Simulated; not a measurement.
## Single-point calculation of CoSi (part 1 of 2)

CoSi (P2₁3, 16 atoms in the cell), computed with DFT, PBE, plane waves, PAW, Ueff = 2 eV on Co d, spin-polarised.

The structure derives from an entry of the Crystallography Open Database. Figures and captions count atoms from 1; the log counts them from 0 in places.

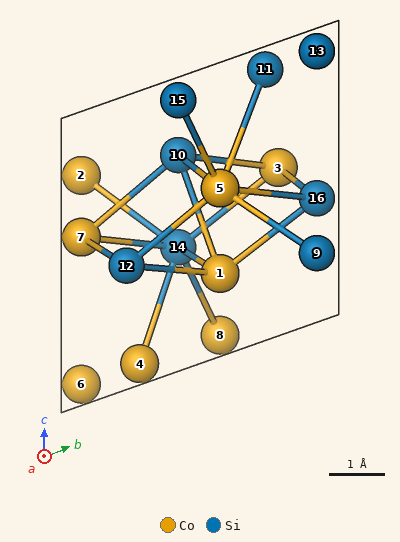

The structure (ball-and-stick view of the cell of the calculation, along the a axis; atoms are numbered from 1 in the order of the input). An atom can appear more than once, as a periodic image. Near neighbours in the periodic cell (some may lie outside the picture): Co has 7 Si at 2.32 to 2.43 Å; Si has 7 Co at 2.32 to 2.43 Å.

The input
```yaml
crystal:
  lattice:
    - [-4.43084907, 4.43084907, 0.0]
    - [0.0, 4.43084907, -4.43084907]
    - [-4.43084907, 0.0, -4.43084907]
  atoms:
    - { symbol: Co, position: [0.5725094558, 0.5725094558, 0.2824716326], spin: 3.0 }
    - { symbol: Co, position: [0.0725094558, 0.0725094558, 0.7824716326], spin: 3.0 }
    - { symbol: Co, position: [0.0725094558, 0.7824716326, 0.5725094558], spin: 3.0 }
    - { symbol: Co, position: [0.5725094558, 0.2824716326, 0.0725094558], spin: 3.0 }
    - { symbol: Co, position: [0.7824716326, 0.5725094558, 0.5725094558], spin: 3.0 }
    - { symbol: Co, position: [0.2824716326, 0.0725094558, 0.0725094558], spin: 3.0 }
    - { symbol: Co, position: [0.5725094558, 0.0725094558, 0.5725094558], spin: 3.0 }
    - { symbol: Co, position: [0.0725094558, 0.5725094558, 0.0725094558], spin: 3.0 }
    - { symbol: Si, position: [0.9215798552, 0.9215798552, 0.2352604344] }
    - { symbol: Si, position: [0.4215798552, 0.4215798552, 0.7352604344] }
    - { symbol: Si, position: [0.4215798552, 0.7352604344, 0.9215798552] }
    - { symbol: Si, position: [0.9215798552, 0.2352604344, 0.4215798552] }
    - { symbol: Si, position: [0.7352604344, 0.9215798552, 0.9215798552] }
    - { symbol: Si, position: [0.2352604344, 0.4215798552, 0.4215798552] }
    - { symbol: Si, position: [0.9215798552, 0.4215798552, 0.9215798552] }
    - { symbol: Si, position: [0.4215798552, 0.9215798552, 0.4215798552] }
basis:
  ecutwfc: 420
kpoints:
  mp_grid: { grid: [3, 3, 3] }
hamiltonian:
  xc: pbe
  hubbard: { sites: [{ species: Co, l: d, u_eff: 2.0 }], double_counting: fll }
scf:
  occupations: { method: gaussian, width: 0.1 }
  initial_density: { chi_scale: 0.0 }
output:
  forces: true
  eigenvalues: true
  stress: true
magnetization:
  spin_polarized: true
```

Machine: 2 threads of Arm Neoverse V1, 24 GiB of memory available, shared host.

Command:
```bash
dft run input.yaml --threads 2 --pin off --max-ram 5120MiB --backend cpu --events-out ev --progress --plain --runs-dir out
```

Output
```
Co: projections on atomic orbitals take those of the free atom [Ne] 3s2 3p6 3d7 4s2, of charge +0.00 (hamiltonian.pseudopotentials.projection_atoms); the dataset's partial waves leave at most 1.4e-6 of an orbital's norm unspanned inside its sphere
Si: projections on atomic orbitals take those of the free atom [Ne] 3s2 3p2, of charge +0.00 (hamiltonian.pseudopotentials.projection_atoms); the dataset's partial waves leave at most 6.1e-8 of an orbital's norm unspanned inside its sphere
Engine: dft, aarch64-unknown-linux-gnu
Pseudopotentials: kind: paw
Pseudopotential: Co, paw, valence charge 17, recommended cutoff 420 eV (normal), Co.paw
Pseudopotential: Si, paw, valence charge 4, recommended cutoff 420 eV (normal), Si.paw
Functional definition: PBE
  parameter kappa = 0.804
  parameter beta = 0.06672455060314922
  exchange = pbe_x(kappa = kappa, mu = beta*pi^2/3)
  correlation = pbe_c(beta = beta)
Crystal: 16 atoms, lattice volume = 173.977 Å³
Basis set: ecut = 420 eV, 3479 PW (Γ), exchange–correlation on 90×90×90 points (8 copies of the dense FFT grid, shifted against one another)
Bands: 116, of which v1, the nominal top of the filled ones, is band 84 counted from 1 (83 counted from 0)
Symmetry: 24 space group operations
Space group: P213 (ITA 198), of the structure as read, at distance tolerance 5.6e-5 Å
Magnetic group: BNS 198.9 (UNI 1511), of the structure as read, at distance tolerance 5.6e-5 Å
k-points: 4 of 27 (time reversal used)
Non-local potential: Co, projectors of the file, l = 0: 3, l = 1: 2, l = 2: 3, l = 3: 1
Non-local potential: Si, projectors of the file, l = 0: 2, l = 1: 2, l = 2: 2
PAW form: soft (Blöchl's): semilocal exchange-correlation on the pseudo side does not see the compensation charge
PAW one-centre angular grid: Co, 590 points (default); XC on 64 Gauss nodes
PAW one-centre angular grid: Si, 110 points (default); XC on 64 Gauss nodes
Initial density: superposition of atomic densities (chi_scale 0, normalization cell)
Starting moments: Σ|m| = 24 μB on 8 of 16 sites
Initial wavefunctions: pseudopotential atomic-orbital guess
Functional: x = pbe(κ = 0.804, μ = 0.2195149727645171), c = pbe(β = 0.06672455060314922)
SCF iter   1: F=—  HF=-46083.347060 eV  |F-HF|=—  |Δ(HF+E_count)|=         —  Δρ=1.62e-1 (↑1.10e-1 ↓1.62e-1)  dr2=9.76e0  dr2_m=2.87e1  M=8.685 μB ∫|m|=12.284 μB  β_m=0.30  ethr=3.10e-3  ⟨swp⟩=6.1  Hψ=3573  notcnv=0  defer=8
preconditioner: auto → Kerker (q_TF=auto, 2.712 Å⁻¹)  [metal: Δε(μ)=0.023 eV  Ē_g=9.500 eV  σ=0.100 eV  W_gap=0.13  n_scr=58 (ndim 8)  ℏωp=28.7 eV  f_vac=0.000  D(μ)=5.92/eV (n_scr^D=58)]
spin=Collinear: Kerker preconditioning applied to the charge; magnetization (m = ρ↑ − ρ↓) channel mixes plain (no charge-response kernel on spin).
SCF iter   2: F=—  HF=-46086.931111 eV  |F-HF|=—  |Δ(HF+E_count)|=    3.58e0  Δρ=1.07e-1 (↑1.07e-1 ↓1.06e-1)  dr2=3.03e0  dr2_m=1.74e1  M=8.048 μB ∫|m|=11.695 μB  β_m=0.30  ethr=3.10e-3  ⟨swp⟩=2.0  Hψ=1266  notcnv=0  defer=149
preconditioner: auto → Resta (q_TF=auto, 2.712 Å⁻¹)  ε∞=10.5  [insulator: Δε(μ)=0.142 eV  Ē_g=9.315 eV  σ=0.100 eV  W_gap=0.65  n_scr=58 (ndim 8)  ℏωp=28.7 eV  f_vac=0.000  D(μ)=2.04/eV (n_scr^D=14)  ε∞_Penn≈10.5]
spin=Collinear: Resta preconditioning applied to the charge; magnetization (m = ρ↑ − ρ↓) channel mixes plain (no charge-response kernel on spin).
SCF iter   3: F=—  HF=-46088.864798 eV  |F-HF|=—  |Δ(HF+E_count)|=    1.93e0  Δρ=8.24e-2 (↑8.03e-2 ↓8.24e-2)  dr2=1.55e0  dr2_m=1.03e1  M=7.867 μB ∫|m|=11.002 μB  β_m=0.30  ethr=1.80e-3  ⟨swp⟩=2.0  Hψ=884  notcnv=0  defer=149
SCF iter   4: F=—  HF=-46089.764749 eV  |F-HF|=—  |Δ(HF+E_count)|=   9.00e-1  Δρ=6.64e-2 (↑6.64e-2 ↓5.27e-2)  dr2=2.99e-1  dr2_m=5.63e0  M=7.819 μB ∫|m|=10.724 μB  β_m=0.30  ethr=9.24e-4  ⟨swp⟩=2.5  Hψ=1391  notcnv=0  defer=146
SCF iter   5: F=—  HF=-46090.528270 eV  |F-HF|=—  |Δ(HF+E_count)|=   7.64e-1  Δρ=5.83e-2 (↑5.25e-2 ↓5.83e-2)  dr2=7.71e-2  dr2_m=4.88e0  M=6.934 μB ∫|m|=9.713 μB  β_m=0.30  ethr=1.78e-4  ⟨swp⟩=2.2  Hψ=1318  notcnv=0  defer=146
SCF iter   6: F=—  HF=-46091.067697 eV  |F-HF|=—  |Δ(HF+E_count)|=   5.39e-1  Δρ=5.00e-2 (↑5.00e-2 ↓4.75e-2)  dr2=1.48e-2  dr2_m=3.78e0  M=6.308 μB ∫|m|=9.019 μB  β_m=0.30  ethr=4.59e-5  ⟨swp⟩=2.0  Hψ=1190  notcnv=0  defer=146
SCF iter   7: F=—  HF=-46091.458401 eV  |F-HF|=—  |Δ(HF+E_count)|=   3.91e-1  Δρ=4.48e-2 (↑4.48e-2 ↓4.32e-2)  dr2=4.47e-3  dr2_m=3.08e0  M=5.670 μB ∫|m|=8.316 μB  β_m=0.30  ethr=8.81e-6  ⟨swp⟩=2.1  Hψ=1596  notcnv=0  defer=146
SCF iter   8: F=—  HF=-46091.772092 eV  |F-HF|=—  |Δ(HF+E_count)|=   3.14e-1  Δρ=4.92e-2 (↑3.99e-2 ↓4.92e-2)  dr2=1.57e-1  dr2_m=3.16e0  M=4.645 μB ∫|m|=7.418 μB  β_m=0.30  ethr=2.66e-6  ⟨swp⟩=2.5  Hψ=1567  notcnv=0  defer=146
SCF iter   9: F=—  HF=-46092.055336 eV  |F-HF|=—  |Δ(HF+E_count)|=   2.83e-1  Δρ=4.41e-2 (↑3.34e-2 ↓4.41e-2)  dr2=2.07e-1  dr2_m=2.38e0  M=4.229 μB ∫|m|=6.831 μB  β_m=0.30  ethr=2.66e-6  ⟨swp⟩=2.6  Hψ=1599  notcnv=0  defer=146
SCF iter  10: F=—  HF=-46092.251257 eV  |F-HF|=—  |Δ(HF+E_count)|=   1.96e-1  Δρ=3.65e-2 (↑2.66e-2 ↓3.65e-2)  dr2=1.77e-1  dr2_m=1.58e0  M=4.085 μB ∫|m|=6.411 μB  β_m=0.30  ethr=2.66e-6  ⟨swp⟩=2.8  Hψ=1612  notcnv=0  defer=146
SCF iter  11: F=—  HF=-46092.363813 eV  |F-HF|=—  |Δ(HF+E_count)|=   1.13e-1  Δρ=2.81e-2 (↑2.44e-2 ↓2.81e-2)  dr2=2.90e-2  dr2_m=1.10e0  M=3.913 μB ∫|m|=6.047 μB  β_m=0.30  ethr=2.66e-6  ⟨swp⟩=2.4  Hψ=1389  notcnv=0  defer=146
Mixer restart at iter 11: flushing history
spin-set hold released at iteration 11 (site moments contracting): the magnetisation degrees of freedom join the quasi-Newton model from the next iteration; the mixer history was flushed
SCF iter  12: F=—  HF=-46092.455006 eV  |F-HF|=—  |Δ(HF+E_count)|=   9.12e-2  Δρ=2.28e-2 (↑2.28e-2 ↓2.22e-2)  dr2=4.42e-3  dr2_m=8.05e-1  M=3.730 μB ∫|m|=5.704 μB  β_m=0.43  ethr=2.66e-6  ⟨swp⟩=2.2  Hψ=1511  notcnv=0  defer=146
SCF iter  13: F=—  HF=-46092.820616 eV  |F-HF|=—  |Δ(HF+E_count)|=   3.66e-1  Δρ=3.10e-2 (↑6.43e-3 ↓3.10e-2)  dr2=7.63e-1  dr2_m=5.36e-1  M=2.416 μB ∫|m|=4.036 μB  β_m=0.38  ethr=2.63e-6  ⟨swp⟩=3.1  Hψ=1803  notcnv=0  defer=146
SCF iter  14: F=—  HF=-46092.941136 eV  |F-HF|=—  |Δ(HF+E_count)|=   1.21e-1  Δρ=1.10e-2 (↑1.10e-2 ↓8.71e-3)  dr2=1.03e-2  dr2_m=1.51e-1  M=1.334 μB ∫|m|=2.361 μB  β_m=0.51  ethr=2.63e-6  ⟨swp⟩=3.2  Hψ=2013  notcnv=0  defer=145
SCF iter  15: F=—  HF=-46093.108289 eV  |F-HF|=—  |Δ(HF+E_count)|=   1.67e-1  Δρ=5.31e-3 (↑5.31e-3 ↓2.60e-3)  dr2=1.97e-2  dr2_m=2.10e-2  M=0.269 μB ∫|m|=0.667 μB  β_m=0.86  ethr=2.63e-6  ⟨swp⟩=2.6  Hψ=1754  notcnv=0  defer=145
SCF iter  16: F=—  HF=-46093.152118 eV  |F-HF|=—  |Δ(HF+E_count)|=   4.38e-2  Δρ=3.41e-3 (↑3.41e-3 ↓9.04e-4)  dr2=1.00e-2  dr2_m=5.67e-3  M=-0.062 μB ∫|m|=0.185 μB  β_m=0.75  ethr=2.63e-6  ⟨swp⟩=2.5  Hψ=1674  notcnv=0  defer=144
SCF iter  17: F=—  HF=-46093.155465 eV  |F-HF|=—  |Δ(HF+E_count)|=   3.35e-3  Δρ=1.41e-3 (↑1.41e-3 ↓1.21e-3)  dr2=8.60e-3  dr2_m=1.16e-4  M=0.047 μB ∫|m|=0.069 μB  β_m=0.88  ethr=2.63e-6  ⟨swp⟩=2.0  Hψ=1089  notcnv=0  defer=144
SCF iter  18: F=—  HF=-46093.155078 eV  |F-HF|=—  |Δ(HF+E_count)|=   3.88e-4  Δρ=7.04e-4 (↑7.04e-4 ↓2.25e-4)  dr2=9.49e-4  dr2_m=1.18e-4  M=0.014 μB ∫|m|=0.026 μB  β_m=0.76  ethr=2.63e-6  ⟨swp⟩=2.0  Hψ=982  notcnv=0  defer=144
SCF iter  19: F=—  HF=-46093.155123 eV  |F-HF|=—  |Δ(HF+E_count)|=   4.58e-5  Δρ=2.07e-4 (↑2.07e-4 ↓1.49e-4)  dr2=1.58e-5  dr2_m=3.85e-5  M=0.011 μB ∫|m|=0.017 μB  β_m=0.88  ethr=5.65e-7  ⟨swp⟩=2.0  Hψ=1031  notcnv=0  defer=144
SCF iter  20: F=—  HF=-46093.155201 eV  |F-HF|=—  |Δ(HF+E_count)|=   7.77e-5  Δρ=1.22e-4 (↑1.22e-4 ↓3.97e-5)  dr2=2.13e-5  dr2_m=4.79e-6  M=0.002 μB ∫|m|=0.005 μB  β_m=0.94  ethr=9.39e-9  ⟨swp⟩=2.1  Hψ=1409  notcnv=0  defer=144
SCF iter  21: F=—  HF=-46093.155208 eV  |F-HF|=—  |Δ(HF+E_count)|=   6.68e-6  Δρ=2.52e-5 (↑2.52e-5 ↓2.04e-5)  dr2=1.74e-7  dr2_m=7.30e-7  M=-0.001 μB ∫|m|=0.002 μB  β_m=0.97  ethr=9.39e-9  ⟨swp⟩=2.0  Hψ=1090  notcnv=0  defer=144
SCF iter  22: F=—  HF=-46093.155208 eV  |F-HF|=—  |Δ(HF+E_count)|=   7.07e-8  Δρ=2.95e-5 (↑2.95e-5 ↓2.02e-5)  dr2=1.01e-7  dr2_m=9.25e-7  M=0.001 μB ∫|m|=0.003 μB  β_m=0.97  ethr=5.95e-11  ⟨swp⟩=10.4  Hψ=4385  notcnv=0
iter 23 did not close the SCF: its close was put off for a magnetic moment that had not settled (scf_convergence_deferred on its scf_iter line)
SCF iter  23: F=-46093.155208 eV  HF=-46093.155208 eV  |F-HF|=2.50e-9  |Δ(HF+E_count)|=   5.99e-7  Δρ=2.29e-6 (↑2.29e-6 ↓4.66e-7)  dr2=4.83e-9  dr2_m=2.58e-9  M=0.000 μB ∫|m|=0.000 μB  β_m=0.98  ethr=5.95e-11  ⟨swp⟩=3.9  Hψ=2536  notcnv=0
SCF iter  24: F=-46093.155208 eV  HF=-46093.155208 eV  |F-HF|=1.46e-11  |Δ(HF+E_count)|=   1.66e-9  Δρ=1.34e-7 (↑9.79e-8 ↓1.34e-7)  dr2=1.88e-11  dr2_m=1.09e-11  M=-0.000 μB ∫|m|=0.000 μB  ethr=2.87e-12  ⟨swp⟩=1.0  Hψ=2100  notcnv=0
SCF 1 converged in 24 iterations: F = -46093.155208 eV  dr2 = 1.88e-11
  greatest PAW one-centre occupation: 1.001 electrons in one spin orbital (limit 2), on the Co atom at site 7 (counted from 0), in its partial waves of l = 1
Symmetry: 1 space group operations
k-points: 14 of 27 (time reversal used)
```

Time and hardware: the run behind this (16 atoms in its input) took 87 s on 2 threads of Arm Neoverse V1. The machine was shared with other jobs. The program was a development build.
